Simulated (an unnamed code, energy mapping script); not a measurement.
**NiI2: J from the energies of magnetic orders**

Aim: the exchange couplings of NiI2 from the energies of a few collinear orders, and the ordering temperature that they give.

Calculated with the unnamed code; PBE with 25 % exact exchange on Ni d, ortho-atomic projectors; plane waves, collinear spin, no spin–orbit coupling.

The database entry behind the starting cell differs from later determinations by our own check (an axis about 0.9 % short against later determinations), so it need not match the best structure at ambient conditions.

**1. The structure**

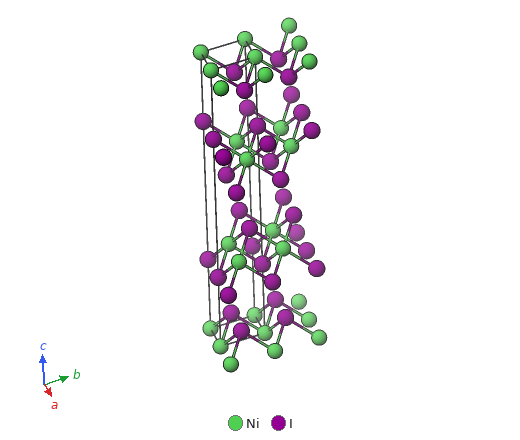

The starting structure, seen slightly off an axis (nickel green, iodine purple). 2×2×1 cells are drawn. This picture shows the conventional cell, with its axes. Bonds to atoms that aren't drawn are left out. Some periodic images of atoms are drawn too.

Exact exchange inside the open shell alone is meant to stand in for a hybrid functional at about the cost of a +U run; the other states stay uncorrected.

**2. Run 1 (parallel; cell A, 6 atoms)**

Each cell gets its own parallel run on the same mesh, so that most of the mesh error cancels in the differences.

Contents of input.yaml:

```yaml
crystal:
  lattice:
    - [-1.946, 3.370570872, 0.0]
    - [-5.838, -3.370570872, 0.0]
    - [1.946, 1.123523624, 6.544666667]
  atoms:
    - { symbol: Ni, position: [0.5, 0.5, 0.0], spin: 2.0 }
    - { symbol: Ni, position: [0.0, 0.0, 0.0], spin: 2.0 }
    - { symbol: I, position: [0.5, 0.75, 0.75] }
    - { symbol: I, position: [0.0, 0.25, 0.75] }
    - { symbol: I, position: [0.5, 0.25, 0.25] }
    - { symbol: I, position: [0.0, 0.75, 0.25] }
magnetization:
  spin_polarized: true
kpoints:
  mp_grid: { grid: [5, 3, 3] }
hamiltonian:
  xc: pbe
  hubbard:
    sites: [{ species: Ni, l: d, exx: { coeff: 0.25 } }]
    projectors: ortho-atomic
scf:
  occupations: { method: fermi_dirac, width: 0.05 }
output:
  eigenvalues: true
```

The run is started by

```
$ dft run input.yaml --threads 4 --pin off --max-ram 8192MiB --backend cpu --events-out ev --progress --plain --runs-dir out
```

Numbers of over 12 decimals in the logs are rounded to 6 here.

What it wrote:

```text
Engine: dft, aarch64-unknown-linux-gnu
Pseudopotentials: kind: paw
Pseudopotential: Ni, paw, valence charge 18, recommended cutoff 420 eV (normal), Ni.paw
Pseudopotential: I, paw, valence charge 17, recommended cutoff 420 eV (normal), I.paw
Functional definition: PBE
  parameter kappa = 0.804
  parameter beta = 0.066725
  exchange = pbe_x(kappa = kappa, mu = beta*pi^2/3)
  correlation = pbe_c(beta = beta)
Crystal: 6 atoms, lattice volume = 171.709 Å³
Basis set: ecut = 420 eV, 3375 PW (Γ)
Bands: 65, of which v1, the nominal top of the filled ones, is band 52 counted from 1 (51 counted from 0)
Symmetry: 8 space group operations
Space group: R-3m (ITA 166), of the structure as read, at distance tolerance 5.6e-5 Å
Magnetic group: BNS 166.97 (UNI 1327), of the structure as read, at distance tolerance 5.6e-5 Å
k-points: 15 of 45
Non-local potential: Ni, projectors of the file, l = 0: 3, l = 1: 2, l = 2: 3, l = 3: 1
Non-local potential: I, projectors of the file, l = 0: 2, l = 1: 2, l = 2: 2, l = 3: 2
PAW form: soft (Blöchl's): semilocal exchange-correlation on the pseudo side does not see the compensation charge
PAW one-centre angular grid: Ni, 590 points (default); XC on 64 Gauss nodes
PAW one-centre angular grid: I, 590 points (default); XC on 64 Gauss nodes
Initial density: superposition of atomic densities (chi_scale 0.1, normalization cell, long waves kept (reshape's long-wave potential 0.11 eV rms))
Starting moments: Σ|m| = 4 μB on 2 of 6 sites
Initial wavefunctions: pseudopotential atomic-orbital guess
Functional: x = pbe(κ = 0.804, μ = 0.219515), c = pbe(β = 0.066725)
SCF iter   1: F=—  HF=-41718.491086 eV  |F-HF|=—  |Δ(HF+E_count)|=         —  Δρ=2.01e-1 (↑2.78e-2 ↓2.01e-1)  dr2=9.45e1  dr2_m=1.29e1  M=0.441 μB ∫|m|=0.503 μB  β_m=0.30  ethr=3.10e-3  ⟨swp⟩=7.6  Hψ=7928  notcnv=0  defer=14
preconditioner: auto → Kerker (q_TF=auto, 2.510 Å⁻¹)  [metal: Δε(μ)=0.024 eV  Ē_g=10.862 eV  σ=0.050 eV  W_gap=0.12  n_scr=52 (ndim 8)  ℏωp=19.6 eV  f_vac=0.044  D(μ)=5.00/eV (n_scr^D=36)]
spin=Collinear: Kerker preconditioning applied to the charge; magnetization (m = ρ↑ − ρ↓) channel mixes plain (no charge-response kernel on spin).
SCF iter   2: F=—  HF=-41709.125277 eV  |F-HF|=—  |Δ(HF+E_count)|=    9.37e0  Δρ=3.90e-2 (↑3.21e-2 ↓3.90e-2)  dr2=5.42e0  dr2_m=3.55e-1  M=3.654 μB ∫|m|=3.704 μB  β_m=0.30  ethr=3.10e-3  ⟨swp⟩=3.9  Hψ=4767  notcnv=0  defer=176
SCF iter   3: F=—  HF=-41708.721696 eV  |F-HF|=—  |Δ(HF+E_count)|=   4.04e-1  Δρ=2.77e-2 (↑1.06e-2 ↓2.77e-2)  dr2=5.14e0  dr2_m=2.97e-1  M=3.516 μB ∫|m|=3.566 μB  β_m=0.30  ethr=3.10e-3  ⟨swp⟩=2.3  Hψ=3979  notcnv=0  defer=178
SCF iter   4: F=—  HF=-41708.697340 eV  |F-HF|=—  |Δ(HF+E_count)|=   2.44e-2  Δρ=3.76e-2 (↑1.03e-2 ↓3.76e-2)  dr2=1.72e0  dr2_m=7.69e-1  M=4.000 μB ∫|m|=4.066 μB  β_m=1.00  ethr=3.10e-3  ⟨swp⟩=3.2  Hψ=3181  notcnv=0  defer=174
SCF iter   5: F=—  HF=-41709.166205 eV  |F-HF|=—  |Δ(HF+E_count)|=   4.69e-1  Δρ=1.12e-2 (↑8.22e-3 ↓1.12e-2)  dr2=5.72e-1  dr2_m=4.02e-3  M=4.000 μB ∫|m|=4.101 μB  β_m=1.00  ethr=1.65e-3  ⟨swp⟩=2.5  Hψ=2441  notcnv=0  defer=174
SCF iter   6: F=—  HF=-41709.966898 eV  |F-HF|=—  |Δ(HF+E_count)|=   8.01e-1  Δρ=4.34e-2 (↑1.31e-2 ↓4.34e-2)  dr2=5.25e0  dr2_m=3.75e-1  M=3.934 μB ∫|m|=4.022 μB  β_m=0.30  ethr=5.50e-4  ⟨swp⟩=4.1  Hψ=3882  notcnv=0  defer=176
SCF iter   7: F=—  HF=-41709.704420 eV  |F-HF|=—  |Δ(HF+E_count)|=   2.62e-1  Δρ=9.52e-3 (↑9.52e-3 ↓4.75e-3)  dr2=2.00e-1  dr2_m=1.00e-2  M=4.000 μB ∫|m|=4.105 μB  β_m=1.00  ethr=5.50e-4  ⟨swp⟩=3.2  Hψ=3154  notcnv=0  defer=178
SCF iter   8: F=—  HF=-41709.915736 eV  |F-HF|=—  |Δ(HF+E_count)|=   2.11e-1  Δρ=4.14e-3 (↑4.03e-3 ↓4.14e-3)  dr2=4.73e-3  dr2_m=2.55e-2  M=4.000 μB ∫|m|=4.109 μB  β_m=1.00  ethr=1.92e-4  ⟨swp⟩=2.2  Hψ=2552  notcnv=0  defer=178
SCF iter   9: F=—  HF=-41710.033110 eV  |F-HF|=—  |Δ(HF+E_count)|=   1.17e-1  Δρ=2.51e-3 (↑8.97e-4 ↓2.51e-3)  dr2=8.18e-3  dr2_m=3.79e-3  M=4.000 μB ∫|m|=4.101 μB  β_m=1.00  ethr=4.55e-6  ⟨swp⟩=2.0  Hψ=3454  notcnv=0  defer=178
SCF iter  10: F=—  HF=-41710.117793 eV  |F-HF|=—  |Δ(HF+E_count)|=   8.47e-2  Δρ=2.76e-3 (↑4.93e-4 ↓2.76e-3)  dr2=1.57e-2  dr2_m=2.35e-3  M=4.000 μB ∫|m|=4.096 μB  β_m=0.30  ethr=4.55e-6  ⟨swp⟩=2.0  Hψ=3953  notcnv=0  defer=178
[...]
spin-set hold released at iteration 10 (site moments contracting): the magnetisation degrees of freedom join the quasi-Newton model from the next iteration; the mixer history was flushed
[...]
SCF iter  16: F=—  HF=-41710.264976 eV  |F-HF|=—  |Δ(HF+E_count)|=   5.37e-5  Δρ=1.80e-4 (↑4.97e-5 ↓1.80e-4)  dr2=6.99e-5  dr2_m=9.05e-6  M=4.000 μB ∫|m|=4.085 μB  β_m=0.95  ethr=1.48e-7  ⟨swp⟩=2.1  Hψ=2638  notcnv=0  defer=178
SCF iter  17: F=—  HF=-41710.265000 eV  |F-HF|=—  |Δ(HF+E_count)|=   2.46e-5  Δρ=5.28e-5 (↑1.15e-5 ↓5.28e-5)  dr2=7.10e-6  dr2_m=1.04e-6  M=4.000 μB ∫|m|=4.085 μB  β_m=0.98  ethr=6.72e-8  ⟨swp⟩=2.0  Hψ=2852  notcnv=0  defer=178
SCF iter  18: F=—  HF=-41710.265003 eV  |F-HF|=—  |Δ(HF+E_count)|=   2.42e-6  Δρ=3.47e-5 (↑1.15e-5 ↓3.47e-5)  dr2=3.68e-6  dr2_m=2.54e-7  M=4.000 μB ∫|m|=4.085 μB  β_m=0.99  ethr=6.82e-9  ⟨swp⟩=2.9  Hψ=3448  notcnv=0  defer=178
SCF iter  19: F=—  HF=-41710.265003 eV  |F-HF|=—  |Δ(HF+E_count)|=   2.24e-7  Δρ=5.20e-6 (↑2.86e-6 ↓5.20e-6)  dr2=1.27e-7  dr2_m=7.00e-9  M=4.000 μB ∫|m|=4.085 μB  β_m=0.96  ethr=3.54e-9  ⟨swp⟩=2.0  Hψ=2221  notcnv=0  defer=178
SCF iter  20: F=-41710.265003 eV  HF=-41710.265003 eV  |F-HF|=1.30e-9  |Δ(HF+E_count)|=   7.68e-8  Δρ=3.17e-6 (↑1.34e-6 ↓3.17e-6)  dr2=3.84e-8  dr2_m=2.20e-9  M=4.000 μB ∫|m|=4.085 μB  ethr=9.62e-11  ⟨swp⟩=12.9  Hψ=8320  notcnv=0
SCF 1 converged in 20 iterations: F = -41710.265003 eV  dr2 = 3.84e-8
  greatest PAW one-centre occupation: 1.001 electrons in one spin orbital (limit 2), on the Ni atom at site 1 (counted from 0), in its partial waves of l = 1
Symmetry: 2 space group operations
k-points: 23 of 45
Initial density: read from a saved state, or passed on in memory by an earlier SCF of this step, an earlier step, the calling program or the single point that the run made first
Starting moments: Σ|m| = 4 μB on 2 of 6 sites; this step starts from the density that it was given
Initial wavefunctions: those read from a saved state, or passed on in memory by an earlier step or the calling program
iter 1 solved again at ethr=3.73e-11 eV; its pass at ethr=9.62e-7 eV (dr2=3.88e-8 eV) is discarded
SCF iter   1: F=—  HF=-41710.265003 eV  |F-HF|=—  |Δ(HF+E_count)|=         —  Δρ=3.19e-6 (↑1.35e-6 ↓3.19e-6)  dr2=3.89e-8  dr2_m=2.24e-9  M=4.000 μB ∫|m|=4.085 μB  ethr=3.73e-11  ⟨swp⟩=1.0  Hψ=11549  notcnv=0
preconditioner: auto → Resta (q_TF=auto, 2.510 Å⁻¹)  ε∞=4.6  [insulator: Δε(μ)=1.439 eV  Ē_g=10.333 eV  σ=0.050 eV  W_gap=1.00  n_scr=52 (ndim 8)  ℏωp=19.6 eV  f_vac=0.063  D(μ)=0.00/eV (n_scr^D=0)  ε∞_Penn≈4.6]
spin=Collinear: Resta preconditioning applied to the charge; magnetization (m = ρ↑ − ρ↓) channel mixes plain (no charge-response kernel on spin).
SCF iter   2: F=—  HF=-41710.259286 eV  |F-HF|=—  |Δ(HF+E_count)|=   5.72e-3  Δρ=2.04e-3 (↑6.69e-4 ↓2.04e-3)  dr2=1.33e-2  dr2_m=7.87e-4  M=4.000 μB ∫|m|=4.083 μB  ethr=9.62e-7  ⟨swp⟩=1.4  Hψ=10924  notcnv=0
SCF iter   3: F=—  HF=-41710.264977 eV  |F-HF|=—  |Δ(HF+E_count)|=   5.69e-3  Δρ=4.25e-5 (↑2.91e-5 ↓4.25e-5)  dr2=5.09e-6  dr2_m=5.86e-7  M=4.000 μB ∫|m|=4.085 μB  ethr=9.62e-7  ⟨swp⟩=1.0  Hψ=6726  notcnv=0
SCF iter   4: F=-41710.265003 eV  HF=-41710.265003 eV  |F-HF|=7.55e-9  |Δ(HF+E_count)|=   2.55e-5  Δρ=2.14e-6 (↑3.94e-7 ↓2.14e-6)  dr2=1.01e-8  dr2_m=1.93e-9  M=4.000 μB ∫|m|=4.085 μB  ethr=9.62e-11  ⟨swp⟩=1.2  Hψ=6180  notcnv=0
SCF 2 converged in 4 iterations: F = -41710.265003 eV  dr2 = 1.01e-8
an SCF along what the orbitals of the run's state read of its open shells (or to have them read: on a GPU, or by another smearing), with 6 of the crystal's symmetry operations given up (23 k-points in place of 15), reached no lower state that the run goes on to. This is no proof of a minimum
SCF converged after 20 iterations
Magnetization: 4.0000 μB (54.0000 up, 50.0000 down)
Absolute magnetization: 4.0834 μB (∫|ρ↑−ρ↓|, with the PAW one-centre terms)
Spin contamination: 0.0066 ħ² per cell (⟨S²⟩ above its minimum at these occupations)
Per-site moments (μB) at R_I (Å): [(1.654427, 1.146591), (1.654427, 1.146591), (0.110833, 1.146591), (0.110833, 1.146591), (0.110833, 1.146591), (0.110833, 1.146591)]
Free energy (F): -41710.265003 eV
Harris-Foulkes:  -41710.265003 eV  (|F-HF|=1.30e-9)
Internal energy: -41710.265003 eV  (E = F + TS)
E sigma→0 (E₀):  -41710.265003 eV
Entropy (-TS):   -0.000000 eV (-0.000 meV/atom)
Fermi energy:    8.996049 eV
--- Per-component energies (eV) ---
  E_band       = -2346.540484
  E_kinetic    = 1304.690480
  E_local      = -17973.335070  (includes V_loc(G=0)·N_el)
  E_nonlocal   = 914.303397
  E_hartree    = 8432.910024
  E_xc         = -676.526284
  E_vxc        = -725.924652  (∫ρ·V_xc dr)
  E_hubbard    = 20.269510  (on-site DFT+U / exact-exchange correction)
  E_vhub       = -16.800034  (the Hubbard potential's part of the band-sum identity)
  E_paw        = -22525.229922  (= ΣΔE_a)
  E_vpaw       = -2715.299328  (= ΣTr[D̂ρ^β])
  E_aug_tail   = 0.000996  (compensation charges beyond the density's cutoff)
  E_ewald      = -11207.348133
  E_smearing   = -0.000000  (= −TS)
  E_closure    = 0.000000  (closes the sum)
  Σ components = -41710.265003   (vs F -41710.265003, Δ=0.00e0)
--- On-site exact exchange (per corrected site; eV) ---
  site 0 (l=d): alpha=0.2500 dc=exchange radial=all-electron (raw norm 1.0000)  F^k = [25.4649, 11.4585, 7.0715, 0.0000]  J_bar=1.3236  alpha(F0-J_bar)=6.0353
           E_x^HF=-121.823525  E_dc=-162.362545  alpha(E_x^HF-E_dc)=10.134755
  site 1 (l=d): alpha=0.2500 dc=exchange radial=all-electron (raw norm 1.0000)  F^k = [25.4649, 11.4585, 7.0715, 0.0000]  J_bar=1.3236  alpha(F0-J_bar)=6.0353
           E_x^HF=-121.823525  E_dc=-162.362545  alpha(E_x^HF-E_dc)=10.134755
--- Band table (eV; the first three rows and the last of 30) ---
  k-point 0 ↑: bands = [... 48 lower, 7.9643, 7.9917, 7.9918, 8.0093, 8.1278, 8.1281, 10.3403, 11.7997, ... 9 higher]
  k-point 1 ↑: bands = [... 48 lower, 7.0626, 7.6922, 7.8260, 7.8261, 8.2858, 8.2861, 11.1163, 12.8903, ... 9 higher]
  k-point 2 ↑: bands = [... 48 lower, 6.8788, 7.4315, 7.9438, 7.9492, 8.0523, 8.1437, 11.2757, 12.5228, ... 9 higher]
  k-point 14 ↓: bands = [... 48 lower, 7.1509, 7.1721, 10.0199, 10.1465, 10.1958, 10.2935, 11.2033, 11.2670, ... 9 higher]
Occupation matrices written to <dir>
```

Run time: 35 s. Hardware: 4 threads of Arm Neoverse V2, shared host; peak memory 1.7 GiB.

The column dr2 measures how far the density is from self-consistency, as an energy; F and HF (Harris–Foulkes) agree once it is small.

Spin moment in the sphere by atom:

| atom | spin moment in the sphere (μB) |
| --- | --- |
| Ni1 | 1.65 |
| Ni2 | 1.65 |
| I3 | 0.11 |
| I4 | 0.11 |
| I5 | 0.11 |
| I6 | 0.11 |

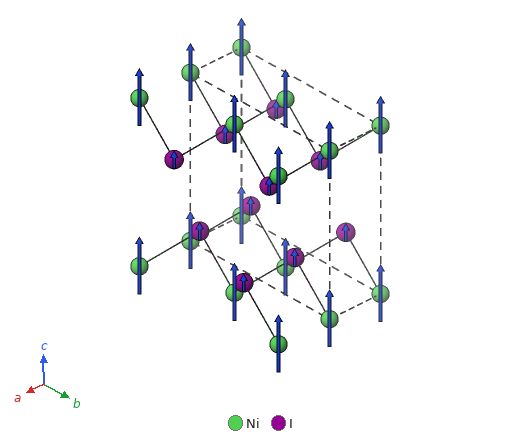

Spin moment in the sphere as arrows, the longest 1.65 μB. Up and down stand for the sign. Arrows give size and sign along the axis of quantisation, drawn up and down the page. Each arrow also spans its atom, so small moments look longer than they are. 2×1×1 cells are drawn. Some periodic images of atoms are drawn too.

The run ends ferromagnetic.

**3. Compensated +− start in cell A (6 atoms)**

This order reverses 4 of the 6 neighbours at 3.89 Å, counted for an average magnetic atom.

input.yaml: that of step 2 with these lines changed.

```diff
@@ -7,3 +7,3 @@
     - { symbol: Ni, position: [0.5, 0.5, 0.0], spin: 2.0 }
-    - { symbol: Ni, position: [0.0, 0.0, 0.0], spin: 2.0 }
+    - { symbol: Ni, position: [0.0, 0.0, 0.0], spin: -2.0 }
     - { symbol: I, position: [0.5, 0.75, 0.75] }
```

What it wrote:

```text
[...]
Crystal: 6 atoms, lattice volume = 171.709 Å³
Basis set: ecut = 420 eV, 3375 PW (Γ)
Bands: 65, of which v1, the nominal top of the filled ones, is band 52 counted from 1 (51 counted from 0)
Symmetry: 4 space group operations
[...]
k-points: 15 of 45
[...]
Starting moments: Σ|m| = 4 μB on 2 of 6 sites
Starting magnetic order: antiferromagnet; a translation exchanges its spin sublattices: spin-degenerate at every k-point
[...]
SCF iter   1: F=—  HF=-41718.499600 eV  |F-HF|=—  |Δ(HF+E_count)|=         —  Δρ=1.43e-1 (↑1.43e-1 ↓1.43e-1)  dr2=9.45e1  dr2_m=1.28e1  M=0.000 μB ∫|m|=0.516 μB  β_m=0.30  ethr=3.10e-3  ⟨swp⟩=7.2  Hψ=7773  notcnv=0  defer=44
[...]
SCF iter  17: F=-41710.255334 eV  HF=-41710.255334 eV  |F-HF|=3.95e-8  |Δ(HF+E_count)|=   1.05e-7  Δρ=4.47e-6 (↑4.47e-6 ↓4.15e-6)  dr2=9.13e-8  dr2_m=3.77e-9  M=0.000 μB ∫|m|=3.813 μB  ethr=9.62e-11  ⟨swp⟩=13.1  Hψ=8896  notcnv=0
SCF 1 converged in 17 iterations: F = -41710.255334 eV  dr2 = 9.13e-8
[...]
[... 1 set-up line as in the run before ...]
k-points: 23 of 45
[...]
SCF 2 converged in 4 iterations: F = -41710.255334 eV  dr2 = 1.96e-9
[...]
SCF converged after 17 iterations
Magnetization: 0.0000 μB (52.0000 up, 52.0000 down)
Absolute magnetization: 3.8078 μB (∫|ρ↑−ρ↓|, with the PAW one-centre terms)
[...]
Per-site moments (μB) at R_I (Å): [(1.657939, 1.146591), (-1.657932, 1.146591), (-0.037710, 1.146591), (0.037708, 1.146591), (-0.037710, 1.146591), (0.037708, 1.146591)]
Free energy (F): -41710.255334 eV
[...]
Internal energy: -41710.255334 eV  (E = F + TS)
E sigma→0 (E₀):  -41710.255334 eV
Entropy (-TS):   -0.000000 eV (-0.000 meV/atom)
Fermi energy:    8.949262 eV
[...]
--- On-site exact exchange (per corrected site; eV) ---
[...]
E_x^HF=-121.806836  E_dc=-162.314472  alpha(E_x^HF-E_dc)=10.126909
[...]
E_x^HF=-121.806920  E_dc=-162.314626  alpha(E_x^HF-E_dc)=10.126927
--- Band table (eV; the first three rows and the last of 30) ---
  k-point 0 ↑: bands = [... 48 lower, 8.0551, 8.0561, 8.0984, 8.1144, 10.1936, 10.2088, 10.5279, 11.9125, ... 9 higher]
  k-point 1 ↑: bands = [... 48 lower, 7.8413, 7.8814, 7.9858, 8.0861, 10.1549, 10.1553, 11.2700, 13.0078, ... 9 higher]
  k-point 2 ↑: bands = [... 48 lower, 7.4753, 7.6430, 7.9965, 8.1497, 10.1245, 10.1454, 11.4026, 12.6539, ... 9 higher]
  k-point 14 ↓: bands = [... 48 lower, 6.7710, 6.9994, 7.7298, 7.9246, 10.0839, 10.2167, 10.9840, 11.1934, ... 9 higher]
Occupation matrices written to <dir>
```

It took 34 s on 4 threads; peak memory 1.7 GiB.

Spin moment in the sphere by atom:

| atom | spin moment in the sphere (μB) |
| --- | --- |
| Ni1 | 1.66 |
| Ni2 | -1.66 |
| I3 | -0.04 |
| I4 | 0.04 |
| I5 | -0.04 |
| I6 | 0.04 |

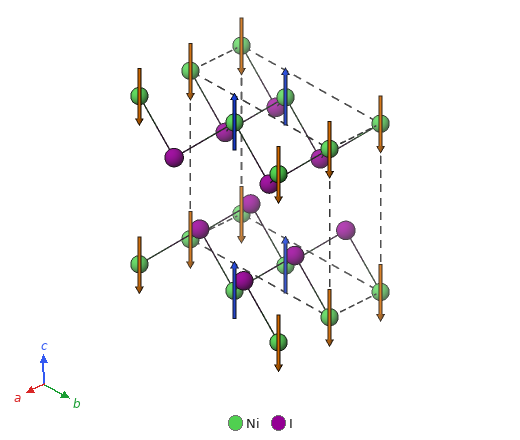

Spin moment in the sphere as arrows, the longest 1.66 μB. Up and down stand for the sign. Arrows give size and sign along the axis of quantisation, drawn up and down the page. The two directions have two colours. 2×1×1 cells are drawn. Some periodic images of atoms are drawn too.

The run ends antiferromagnetic, 4.83 meV a magnetic atom above the parallel order of its cell.

**4. The fit**

Each energy difference is a sum of couplings weighted by the pairs that the order reverses. A few near shells are fitted to the differences by least squares. Energies are those extrapolated to zero occupation width, not the free energies F.

Energies from the parallel order of the same cell:

| order | atoms | energy (meV a magnetic atom) | moments (μB) | moments kept as typed | opposed neighbours at 3.89 Å |
| --- | --- | --- | --- | --- | --- |
| parallel | 6 | 0.00 | 1.65 | yes | 0 |
| compensated +− | 6 | 4.83 | 1.66 | yes | 4 |

The Heisenberg fit (each pair counts twice, positive J is ferromagnetic):

| pair | distance (Å) | neighbours | J (meV) |
| --- | --- | --- | --- |
| Ni–Ni | 3.89 | 6 | 0.604 |

These orders cannot tell some unfitted shells from fitted ones: the value at 3.89 Å holds J(3.89) + J(6.74); other unfitted shells add to the values wholly or in part. No temperature is drawn.

Limits of this fit: one energy difference fixes this value, which holds the part of every shell that the order reverses.

**5. Beside the first set of runs**

The first set of orders, under PBE+U (6 eV), took 73 s of CPU time summed over its finished orders (seed run apart), these 4.5 min.

| quantity | this set | first set |
| --- | --- | --- |
| J at 3.89 Å, meV | 0.604 | 0.901 |

The coupling that led in the first set goes from 0.901 to 0.604 meV.

**6. What came out**

```yaml
lowest_order_tried: parallel
largest_fitted_value_a_combination_of_shells_ni_ni_at_3p89_a: 0.604 meV
```

**Reading.** Of the orders tried, NiI2 prefers parallel moments under PBE+25 % on-site EXX. How the layers stack magnetically is not fixed by these couplings. Orders that were not tried, spirals among them, may lie lower. The coupling at 3.89 Å is 0.67 times that of the first set, at 3.7 times the CPU time. The largest fitted value is 0.60 meV, at 3.89 Å. It is a combination of shells that these orders cannot split, so neither its size nor its sign can be laid on that pair alone. The orders also reverse pairs at 6.74 and 6.92 Å, which are not fitted, so the fitted values hold their part too. No fitted order reverses the pairs at 7.78 and 7.94 Å, so their coupling is unknown and is set to zero in the model. 1 energy difference fixes 1 coupling with none to spare, so the fit tests nothing. In the fitted orders moments change by up to 0.21 % against the parallel run of the same cell, so their size stays put. With a near shell that the orders cannot separate, no temperature is given.

[Logs and program files are shortened in this print: banners, set-up blocks, solver, clock and traceback lines can be left out without a mark of their own.]

[Logs are printed without paths, hosts, clocks, repeated set-up lines and the standing remarks that a program may print on its own settings, such as how far it seeks lower states.]

[Hosts, paths, dates, database ids (printed as entryN), source tags and the programs' standing remarks are cut or masked in the printed files.]

[Where a cell is said to come from a database of computed structures, the database is the Materials Project.]
